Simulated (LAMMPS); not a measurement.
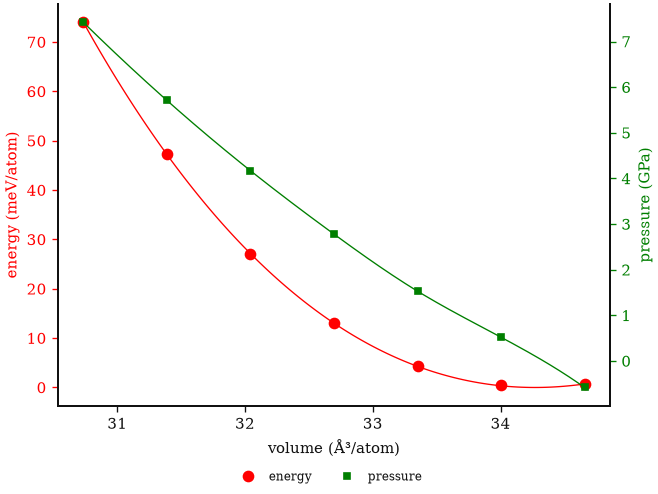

The plot gives the computed energy and pressure against volume for Te, space group C2/m (No. 12).

Starting cell:
```
Te
1.0
     3.82029   -2.14820    0.00000
     3.82029    2.14820    0.00000
    -0.09429    0.00000    5.97609
Te
3
Cartesian
  0.0000 0.0000 0.0000
  2.3324 0.0000 2.0248
  5.2139 0.0000 3.9513
```

Computed with LAMMPS 22 Jul 2025 update 4: interatomic potential or force field; energies at scaled volumes of the given cell, shape and fractions fixed unless a setting frees them, counted from the fit's minimum, third-order Birch-Murnaghan fit.

| setting | value |
| --- | --- |
| method | analytic-bond-order |
| potentials | CdTeSe.bop.table |

Q: Give the fitted equation-of-state parameters.

A: A third-order Birch–Murnaghan fit gives V0 = 34.27 Å³/atom, B0 = 52.9 GPa and B′ = 4.7.

Q: Read off the course of the pressure.

A: It falls from 7.42 GPa at volume 30.73 Å³/atom to −0.58 GPa at 34.66 Å³/atom, and changes sign near 34.31 Å³/atom.

Note: shape and atomic fractions are frozen while scaling, which makes layered, chain and framework solids too stiff.

The computed values:

| volume (Å³/atom) | energy (meV/atom) | pressure (GPa) |
| --- | --- | --- |
| 30.73 | 73.98 | 7.42 |
| 31.39 | 47.24 | 5.71 |
| 32.04 | 27.13 | 4.17 |
| 32.70 | 13.00 | 2.78 |
| 33.35 | 4.25 | 1.53 |
| 34.00 | 0.40 | 0.52 |
| 34.66 | 0.69 | −0.58 |

A run of the LAMMPS calculation behind this took 0.13 s on one thread of Arm Neoverse V1. The command was `lmp -in in.lammps -log none -nocite`. The host was shared, so the time is rough.
